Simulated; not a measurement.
**Ti: a listed cell, distorted in several ways**

How do energy, forces, pressure and gap of Ti change under moves of single atoms, random distortions, further strains and shifts, swapped elements, distortions that keep the symmetry? Each case is one self-consistent run.

Computed with an electronic-structure code (DFT PBE, scalar-relativistic, plane waves, PAW, unless a step's input says otherwise).

1 further run of the same task is left out (it didn't finish).

## 1. The system as given

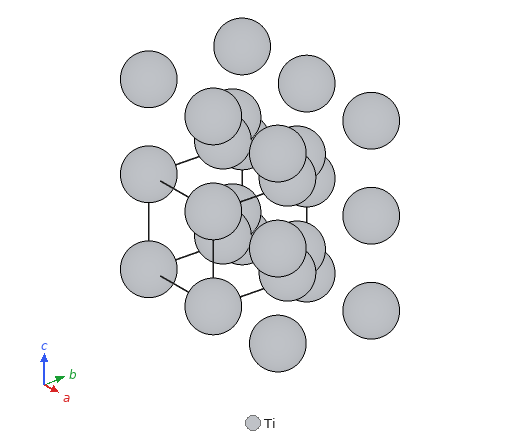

Start, viewed slightly off an axis; titanium light grey. 2×1×2 cells are drawn. Atoms on the faces are drawn again on the opposite ones.

Structure file:

```cif
data_structure
_symmetry_space_group_name_H-M 'P 1'
_symmetry_Int_Tables_number 1
_cell_length_a 4.5674
_cell_length_b 4.5674
_cell_length_c 2.8262
_cell_angle_alpha 90.000
_cell_angle_beta 90.000
_cell_angle_gamma 120.000
_cell_volume 51.06
loop_
_atom_site_label
_atom_site_type_symbol
_atom_site_fract_x
_atom_site_fract_y
_atom_site_fract_z
_atom_site_occupancy
Ti1 Ti 0.00000 0.00000 0.00000 1
Ti2 Ti 0.33333 0.66667 0.50000 1
Ti3 Ti 0.66667 0.33333 0.50000 1
```

The structure comes from the Materials Project (structure only).

## 2. One atom moved

Against the listed cell: atom 1 (Ti) moved by 0.23 Å.

Contents of input.yaml:

```yaml
crystal:
  lattice:
    - [4.5673748306, 0.0, 0.0]
    - [-2.2836874153, 3.9554626319, 0.0]
    - [0.0, 0.0, 2.82624427]
  atoms:
    - { symbol: Ti, position: [0.0, 0.0, 0.0796109531] }
    - { symbol: Ti, position: [0.33333333, 0.66666667, 0.5] }
    - { symbol: Ti, position: [0.66666667, 0.33333333, 0.5] }
basis:
  ecutwfc: 420
kpoints:
  mp_grid: { grid: [9, 9, 14] }
hamiltonian:
  xc: pbe
scf:
  occupations: { method: gaussian, width: 0.1 }
output:
  forces: true
  stress: true
  eigenvalues: true
  write_density: true
  write_potential: true
  elf: true
  volumetric_format: npy
```

Started as:

```bash
dft run input.yaml --threads 1 --pin off --max-ram 1331MiB --backend cpu --events-out ev --progress --plain --runs-dir out
```

The log of the run, shortened:

```text
Warning: RAYON_NUM_THREADS=1 ignored (pool sized by the plan → 1); use --threads N
[...]
Pseudopotentials: kind: paw
Pseudopotential: Ti, paw, valence charge 12, recommended cutoff 420 eV (normal), Ti.paw
Functional definition: PBE
[...]
Crystal: 3 atoms, lattice volume = 51.059 Å³
Basis set: ecut = 420 eV, 975 PW (Γ), exchange–correlation on 64×64×40 points (8 copies of the dense FFT grid, shifted against one another)
Bands: 22, of which v1, the nominal top of the filled ones, is band 18 counted from 1 (17 counted from 0)
Symmetry: 12 space group operations
Space group: P6mm (ITA 183), of the structure as read, at distance tolerance 3.7e-5 Å
k-points: 96 of 1134 (time reversal used)
[...]
SCF iter   1: F=—  HF=-7498.893643 eV  |F-HF|=—  |Δ(HF+E_count)|=         —  Δρ=1.06e-2  dr2=7.60e-2  ethr=1.77e-3  ⟨swp⟩=3.9  Hψ=7083  notcnv=0
[...]
SCF iter   7: F=-7498.881921 eV  HF=-7498.881921 eV  |F-HF|=1.39e-9  |Δ(HF+E_count)|=   8.52e-9  Δρ=2.19e-6  dr2=2.56e-9  ethr=2.78e-10  ⟨swp⟩=6.8  Hψ=10929  notcnv=0
[...]
SCF converged after 7 iterations
Free energy (F): -7498.881921 eV
[...]
E sigma→0 (E₀):  -7498.874793 eV
Entropy (-TS):   -0.014256 eV (-4.752 meV/atom)
Fermi energy:    13.551761 eV
[...]
--- Forces (eV/Å), atoms counted from 1 ---
  atom   1  Ti     0.00000000    -0.00000000    -1.21432083
  atom   2  Ti    -0.00000000     0.00000000     0.60715992
  atom   3  Ti     0.00000000    -0.00000000     0.60715992
[...]
--- Stress (GPa, compression-positive) ---
        1.629918       0.000000       0.000000
        0.000000       1.629918      -0.000000
        0.000000      -0.000000       1.187815
  P = ⅓ Tr σ = 1.4826 GPa (14.826 kbar)
--- Band table (eV; the first three rows and the last of 96) ---
  k-point 0: bands = ["-43.2260", "-42.9737", "-42.8082", "-19.5645", "-19.5645", "-19.4668", "-19.4668", "-19.1664", "-18.9857", "-18.8979", "-18.8529", "-18.8529", "7.4984", "11.7180", "12.8686", "12.8686", "12.9491", "12.9491", "13.5768", "14.1242", "14.8298", "14.8298"]
[...]
```

Run time: 25 s. Hardware: 1 thread of an x86-64 CPU, shared host; peak memory 0.4 GiB.

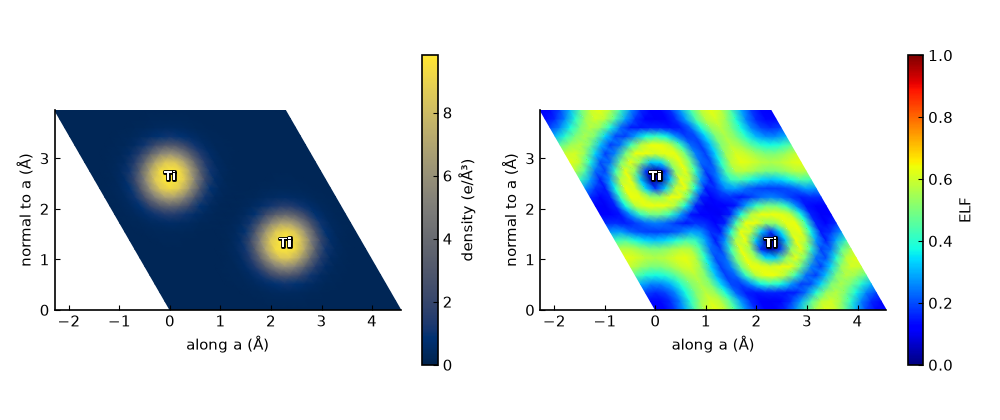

Density (left) and ELF (right) in a lattice plane of the grid's cell (edges 4.57 and 4.57 Å, at 0.500 of the third edge), which holds Ti. Only atoms in the plane are labelled. Both are smooth fields of the valence electrons: close to the nuclei they are not physical.

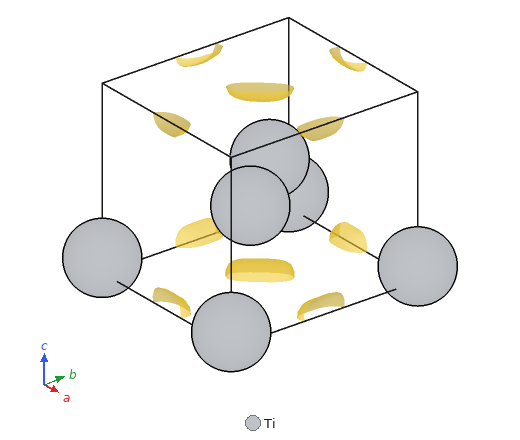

Surface of ELF = 0.71, drawn in one cell.

The highest ELF values outside the cores: 0.77 between the atoms, 1.9 Å from Ti.

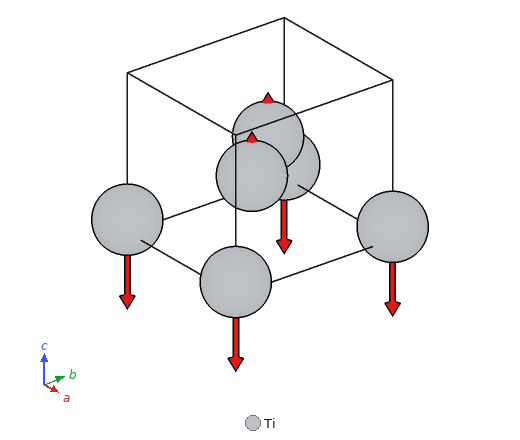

The distorted cell with the forces as red arrows; the longest stands for 1.21 eV/Å.

## 3. A change within the space group

Against the listed cell: strain xx, yy, zz, yz, xz, xy = -3.2, -3.2, -4.7, +0.0, +0.0, +0.0 %.

Contents of input.yaml:

```yaml
crystal:
  lattice:
    - [4.4209904673, 0.0, 0.0]
    - [-2.2104952336, 3.8286900545, 0.0]
    - [0.0, 0.0, 2.6932694771]
  atoms:
    - { symbol: Ti, position: [0.0, 0.0, 0.0] }
    - { symbol: Ti, position: [0.33333333, 0.66666667, 0.5] }
    - { symbol: Ti, position: [0.66666667, 0.33333333, 0.5] }
basis:
  ecutwfc: 420
kpoints:
  mp_grid: { grid: [12, 12, 14] }
hamiltonian:
  xc: pbe
scf:
  occupations: { method: gaussian, width: 0.1 }
output:
  forces: true
  stress: true
  eigenvalues: true
  populations: true
```

Started as:

```bash
dft run input.yaml --threads 1 --pin off --max-ram 1331MiB --backend cpu --events-out ev --progress --plain --runs-dir out
```

The log of the run, shortened:

```text
Warning: RAYON_NUM_THREADS=1 ignored (pool sized by the plan → 1); use --threads N
[...]
Pseudopotentials: kind: paw
Pseudopotential: Ti, paw, valence charge 12, recommended cutoff 420 eV (normal), Ti.paw
Functional definition: PBE
[...]
Crystal: 3 atoms, lattice volume = 45.588 Å³
Basis set: ecut = 420 eV, 903 PW (Γ), exchange–correlation on 60×60×40 points (8 copies of the dense FFT grid, shifted against one another)
Bands: 22, of which v1, the nominal top of the filled ones, is band 18 counted from 1 (17 counted from 0)
Symmetry: 24 space group operations
Space group: P6/mmm (ITA 191), of the structure as read, at distance tolerance 3.6e-5 Å
k-points: 152 of 2016
[...]
SCF iter   1: F=—  HF=-7498.747237 eV  |F-HF|=—  |Δ(HF+E_count)|=         —  Δρ=9.35e-3  dr2=3.73e-2  ethr=1.77e-3  ⟨swp⟩=4.1  Hψ=11456  notcnv=0
[...]
SCF iter   6: F=-7498.735965 eV  HF=-7498.735965 eV  |F-HF|=2.99e-9  |Δ(HF+E_count)|=   1.84e-7  Δρ=2.96e-6  dr2=3.87e-9  ethr=2.78e-10  ⟨swp⟩=4.9  Hψ=12203  notcnv=0
[...]
SCF converged after 6 iterations
Free energy (F): -7498.735965 eV
[...]
E sigma→0 (E₀):  -7498.729050 eV
Entropy (-TS):   -0.013830 eV (-4.610 meV/atom)
Fermi energy:    15.468305 eV
[...]
--- Forces (eV/Å), atoms counted from 1 ---
  atom   1  Ti    -0.00000000    -0.00000000     0.00000000
  atom   2  Ti    -0.00000000     0.00000000    -0.00000000
  atom   3  Ti     0.00000000    -0.00000000     0.00000000
[...]
--- Stress (GPa, compression-positive) ---
       15.366057       0.000000      -0.000000
        0.000000      15.366057      -0.000000
       -0.000000      -0.000000      19.951922
  P = ⅓ Tr σ = 16.8947 GPa (168.947 kbar)
--- Band table (eV; the first three rows and the last of 152) ---
[... band rows left out ...]
[...]
--- Löwdin populations: 3 sites ---
  site symbol       q [e]
     0     Ti     11.7483
     1     Ti     11.9516
     2     Ti     11.9516
  spilling = 0.009684 (of n_electrons = 36.000000)
```

Run time: 19 s. Hardware: 1 thread of an x86-64 CPU, shared host; peak memory 0.41 GiB.

Site by site:

```
atom  Löwdin electrons
 Ti1             11.75
 Ti2             11.95
 Ti3             11.95
```

The Löwdin counts miss 0.35 of the 36 electrons, which the atomic orbitals do not span, so they are no charges.

## 4. Substitution of an element, cell strained: Ti → Zr, first probe

The change: Zr takes all sites of Ti, and lengths are scaled by 1.056 as a first guess of the size; strain xx, yy, zz, yz, xz, xy = +1.9, +1.9, +3.4, +0.0, +0.0, +0.0 %.

Contents of input.yaml:

```yaml
crystal:
  lattice:
    - [4.9154204966, 0.0, 0.0]
    - [-2.4577102483, 4.2568790203, 0.0]
    - [0.0, 0.0, 3.0863896333]
  atoms:
    - { symbol: Zr, position: [0.0, 0.0, 0.0] }
    - { symbol: Zr, position: [0.33333333, 0.66666667, 0.5] }
    - { symbol: Zr, position: [0.66666667, 0.33333333, 0.5] }
basis:
  ecutwfc: 420
kpoints:
  mp_grid: { grid: [6, 6, 6] }
hamiltonian:
  xc: pbe
scf:
  occupations: { method: gaussian, width: 0.1 }
output:
  forces: true
  stress: true
  eigenvalues: true
```

Started as:

```bash
dft run input.yaml --threads 1 --pin off --max-ram 1331MiB --backend cpu --events-out ev --progress --plain --runs-dir out
```

The log of the run, shortened:

```text
Warning: RAYON_NUM_THREADS=1 ignored (pool sized by the plan → 1); use --threads N
[...]
Pseudopotentials: kind: paw
Pseudopotential: Zr, paw, valence charge 12, recommended cutoff 420 eV (normal), Zr.paw
Functional definition: PBE
[...]
Crystal: 3 atoms, lattice volume = 64.581 Å³
Basis set: ecut = 420 eV, 1241 PW (Γ), exchange–correlation on 72×72×48 points (8 copies of the dense FFT grid, shifted against one another)
Bands: 22, of which v1, the nominal top of the filled ones, is band 18 counted from 1 (17 counted from 0)
Symmetry: 24 space group operations
Space group: P6/mmm (ITA 191), of the structure as read, at distance tolerance 4.0e-5 Å
k-points: 28 of 216
[...]
SCF iter   1: F=—  HF=-12551.433059 eV  |F-HF|=—  |Δ(HF+E_count)|=         —  Δρ=9.53e-3  dr2=1.70e-1  ethr=1.77e-3  ⟨swp⟩=4.2  Hψ=2211  notcnv=0
[...]
SCF iter   6: F=-12551.408573 eV  HF=-12551.408573 eV  |F-HF|=1.24e-8  |Δ(HF+E_count)|=   6.83e-8  Δρ=5.51e-6  dr2=2.16e-8  ethr=2.78e-10  ⟨swp⟩=5.2  Hψ=2702  notcnv=0
[...]
SCF converged after 6 iterations
Free energy (F): -12551.408573 eV
[...]
E sigma→0 (E₀):  -12551.401541 eV
Entropy (-TS):   -0.014065 eV (-4.688 meV/atom)
Fermi energy:    15.131830 eV
[...]
--- Forces (eV/Å), atoms counted from 1 ---
  atom   1  Zr     0.00000000     0.00000000     0.00000000
  atom   2  Zr     0.00000000     0.00000000     0.00000000
  atom   3  Zr     0.00000000    -0.00000000     0.00000000
[...]
--- Stress (GPa, compression-positive) ---
        7.698817       0.000000       0.000000
        0.000000       7.698817       0.000000
        0.000000       0.000000       7.521261
  P = ⅓ Tr σ = 7.6396 GPa (76.396 kbar)
--- Band table (eV; the first three rows and the last of 28) ---
  k-point 0: bands = ["-33.5315", "-33.2618", "-33.0189", "-11.7857", "-11.7857", "-11.7195", "-11.7195", "-11.2084", "-10.8824", "-10.7522", "-10.7068", "-10.7068", "9.5703", "12.5775", "14.7147", "14.7147", "14.7549", "14.7549", "15.0504", "16.0813", "16.8988", "16.8988"]
[...]
```

Run time: 4.5 s. Hardware: 1 thread of an x86-64 CPU, shared host; peak memory 0.36 GiB.

## 5. Substitution of an element, cell strained: Ti → Zr

Edit input.yaml of step 4 so:

```diff
@@ -12,3 +12,3 @@
 kpoints:
-  mp_grid: { grid: [6, 6, 6] }
+  mp_grid: { grid: [12, 12, 14] }
 hamiltonian:
```

Started as:

```bash
dft run input.yaml --threads 1 --pin off --max-ram 1331MiB --backend cpu --events-out ev --progress --plain --runs-dir out
```

The log of the run, shortened:

```text
Warning: RAYON_NUM_THREADS=1 ignored (pool sized by the plan → 1); use --threads N
[...]
Pseudopotentials: kind: paw
Pseudopotential: Zr, paw, valence charge 12, recommended cutoff 420 eV (normal), Zr.paw
Functional definition: PBE
[...]
Crystal: 3 atoms, lattice volume = 64.581 Å³
Basis set: ecut = 420 eV, 1241 PW (Γ), exchange–correlation on 72×72×48 points (8 copies of the dense FFT grid, shifted against one another)
Bands: 22, of which v1, the nominal top of the filled ones, is band 18 counted from 1 (17 counted from 0)
Symmetry: 24 space group operations
Space group: P6/mmm (ITA 191), of the structure as read, at distance tolerance 4.0e-5 Å
k-points: 152 of 2016
[...]
SCF iter   1: F=—  HF=-12551.431032 eV  |F-HF|=—  |Δ(HF+E_count)|=         —  Δρ=9.52e-3  dr2=1.62e-1  ethr=1.77e-3  ⟨swp⟩=4.1  Hψ=12013  notcnv=0
[...]
SCF iter   7: F=-12551.407019 eV  HF=-12551.407019 eV  |F-HF|=3.37e-10  |Δ(HF+E_count)|=   1.24e-8  Δρ=4.45e-6  dr2=5.82e-9  ethr=2.78e-10  ⟨swp⟩=3.9  Hψ=9909  notcnv=0
the search or the solves at the SCF's close seem to have found levels that the self-consistency loop had missed (the run counts 4). By its estimate they hold under 1e-12 electrons; where the run keeps them, the occupations were computed again with them
[...]
SCF converged after 7 iterations
Free energy (F): -12551.407019 eV
[...]
E sigma→0 (E₀):  -12551.399637 eV
Entropy (-TS):   -0.014764 eV (-4.921 meV/atom)
Fermi energy:    15.183880 eV
[...]
--- Forces (eV/Å), atoms counted from 1 ---
  atom   1  Zr     0.00000000    -0.00000000     0.00000000
  atom   2  Zr     0.00000000     0.00000000     0.00000000
  atom   3  Zr     0.00000000     0.00000000     0.00000000
[...]
--- Stress (GPa, compression-positive) ---
        7.912383       0.000000       0.000000
       -0.000000       7.912383       0.000000
        0.000000       0.000000       7.135580
  P = ⅓ Tr σ = 7.6534 GPa (76.534 kbar)
--- Band table (eV; the first three rows and the last of 152) ---
[... band rows left out ...]
[...]
```

Run time: 27 s. Hardware: 1 thread of an x86-64 CPU, shared host; peak memory 0.47 GiB.

## 6. Changed: ecutwfc 350 eV

Edit input.yaml of step 5 so:

```diff
@@ -10,3 +10,3 @@
 basis:
-  ecutwfc: 420
+  ecutwfc: "350 eV"
 kpoints:
@@ -19,3 +19,3 @@
   forces: true
+  eigenvalues: true
   stress: true
-  eigenvalues: true
```

Started as:

```bash
dft run input.yaml --threads 1 --pin off --max-ram 1331MiB --backend cpu --events-out ev --progress --plain --runs-dir out
```

The log of the run, shortened:

```text
Warning: basis.ecutwfc = 350 eV is below the records' recommended 420 eV, and the density's cutoff is lower with it unless basis.ecutrho_ratio is high enough to keep the records' density cutoff: compare with a run at a higher cutoff
Warning: RAYON_NUM_THREADS=1 ignored (pool sized by the plan → 1); use --threads N
[...]
Pseudopotentials: kind: paw
Pseudopotential: Zr, paw, valence charge 12, recommended cutoff 420 eV (normal), Zr.paw
Functional definition: PBE
[...]
Crystal: 3 atoms, lattice volume = 64.581 Å³
Basis set: ecut = 350 eV, 951 PW (Γ), exchange–correlation on 60×60×40 points (8 copies of the dense FFT grid, shifted against one another)
Bands: 22, of which v1, the nominal top of the filled ones, is band 18 counted from 1 (17 counted from 0)
Symmetry: 24 space group operations
Space group: P6/mmm (ITA 191), of the structure as read, at distance tolerance 4.0e-5 Å
k-points: 152 of 2016
[...]
SCF iter   1: F=—  HF=-12551.425590 eV  |F-HF|=—  |Δ(HF+E_count)|=         —  Δρ=9.52e-3  dr2=1.62e-1  ethr=1.77e-3  ⟨swp⟩=4.1  Hψ=11868  notcnv=0
[...]
SCF iter   7: F=-12551.400975 eV  HF=-12551.400975 eV  |F-HF|=4.86e-9  |Δ(HF+E_count)|=   3.01e-8  Δρ=3.91e-6  dr2=9.97e-9  ethr=2.78e-10  ⟨swp⟩=3.3  Hψ=9555  notcnv=0
the search or the solves at the SCF's close seem to have found levels that the self-consistency loop had missed (the run counts 4). By its estimate they hold under 1e-12 electrons; where the run keeps them, the occupations were computed again with them
[...]
SCF converged after 7 iterations
Free energy (F): -12551.400975 eV
[...]
E sigma→0 (E₀):  -12551.393593 eV
Entropy (-TS):   -0.014764 eV (-4.921 meV/atom)
Fermi energy:    15.184525 eV
[...]
--- Forces (eV/Å), atoms counted from 1 ---
  atom   1  Zr     0.00000000    -0.00000000     0.00000000
  atom   2  Zr    -0.00000000     0.00000000     0.00000000
  atom   3  Zr    -0.00000000    -0.00000000     0.00000000
[...]
--- Stress (GPa, compression-positive) ---
        7.942789       0.000000       0.000000
        0.000000       7.942789       0.000000
        0.000000       0.000000       7.148641
  P = ⅓ Tr σ = 7.6781 GPa (76.781 kbar)
--- Band table (eV; the first three rows and the last of 152) ---
[... band rows left out ...]
[...]
```

Wall time 23 s (1 thread of an x86-64 CPU, shared host); peak memory 0.43 GiB.

```
    run     ending  energy change  pressure (GPa)  gap (eV)  force (eV/Å)  cycles  time
 step 5  converged              0             7.7      0.00          0.00       7  27 s
variant  converged  +2.0 meV/atom             7.7      0.00          0.00       7  23 s
```

Changing the cutoff moves the energy by +2.0 meV/atom. The lower cutoff gives the higher energy: the smaller basis describes the state less well. The log warns that the cutoff is under what these potentials recommend, so the shift is basis error.

## 7. Random moves and strain, cell strained

What differs from the listed cell: strain xx, yy, zz, yz, xz, xy = +0.7, +1.8, -3.2, +2.6, +1.9, +1.0 %; atoms moved by 0.10 Å root mean square, at most 0.13 Å.

Contents of input.yaml:

```yaml
crystal:
  lattice:
    - [4.6013560993, 0.0445319046, 0.0850445193]
    - [-2.262112289, 4.0038807968, 0.0616646261]
    - [0.0526246683, 0.0744432741, 2.7348152679]
  atoms:
    - { symbol: Ti, position: [0.0161537915, 0.0102642861, 0.0038425553] }
    - { symbol: Ti, position: [0.3401875611, 0.6587434502, 0.5256948774] }
    - { symbol: Ti, position: [0.6436573833, 0.3309897356, 0.4704625673] }
basis:
  ecutwfc: 420
kpoints:
  mp_grid: { grid: [10, 10, 14] }
hamiltonian:
  xc: pbe
scf:
  occupations: { method: gaussian, width: 0.1 }
output:
  forces: true
  stress: true
  eigenvalues: true
  populations: true
```

Started as:

```bash
dft run input.yaml --threads 1 --pin off --max-ram 1331MiB --backend cpu --events-out ev --progress --plain --runs-dir out
```

The log of the run, shortened:

```text
Warning: RAYON_NUM_THREADS=1 ignored (pool sized by the plan → 1); use --threads N
[...]
Pseudopotentials: kind: paw
Pseudopotential: Ti, paw, valence charge 12, recommended cutoff 420 eV (normal), Ti.paw
Functional definition: PBE
[...]
Crystal: 3 atoms, lattice volume = 50.607 Å³
Basis set: ecut = 420 eV, 987 PW (Γ), exchange–correlation on 64×64×40 points (8 copies of the dense FFT grid, shifted against one another)
Bands: 22, of which v1, the nominal top of the filled ones, is band 18 counted from 1 (17 counted from 0)
Symmetry: 1 space group operations
Space group: P1 (ITA 1), of the structure as read, at distance tolerance 3.7e-5 Å
k-points: 704 of 1400 (time reversal used)
[...]
SCF iter   1: F=—  HF=-7498.870353 eV  |F-HF|=—  |Δ(HF+E_count)|=         —  Δρ=9.53e-3  dr2=5.22e-2  ethr=1.77e-3  ⟨swp⟩=3.9  Hψ=53679  notcnv=0
[...]
SCF iter   7: F=-7498.860761 eV  HF=-7498.860761 eV  |F-HF|=2.44e-8  |Δ(HF+E_count)|=   3.82e-8  Δρ=7.22e-6  dr2=3.75e-8  ethr=2.78e-10  ⟨swp⟩=4.4  Hψ=51125  notcnv=0
[...]
SCF converged after 7 iterations
Free energy (F): -7498.860761 eV
[...]
E sigma→0 (E₀):  -7498.853964 eV
Entropy (-TS):   -0.013593 eV (-4.531 meV/atom)
Fermi energy:    13.646015 eV
[...]
--- Forces (eV/Å), atoms counted from 1 ---
  atom   1  Ti    -0.21384985    -0.19731144     0.03833244
  atom   2  Ti    -0.47511240     0.38390386    -0.26189475
  atom   3  Ti     0.68899829    -0.18658008     0.22356125
[...]
--- Stress (GPa, compression-positive) ---
        0.394255      -0.892520      -1.835536
       -0.892520      -0.600738      -2.517983
       -1.835536      -2.517984       8.552654
  P = ⅓ Tr σ = 2.7821 GPa (27.821 kbar)
--- Band table (eV; the first three rows and the last of 704) ---
[... band rows left out ...]
[...]
--- Löwdin populations: 3 sites ---
  site symbol       q [e]
     0     Ti     11.7608
     1     Ti     11.9163
     2     Ti     11.9239
  spilling = 0.011082 (of n_electrons = 36.000000)
```

It took 2.8 min on 1 thread of an x86-64 CPU, shared host; peak memory 0.94 GiB.

Per atom:

```
atom  Löwdin electrons
 Ti1             11.76
 Ti2             11.92
 Ti3             11.92
```

The Löwdin counts miss 0.40 of the 36 electrons, which the atomic orbitals do not span, so they are no charges.

(Continued in part 2 of 2.)
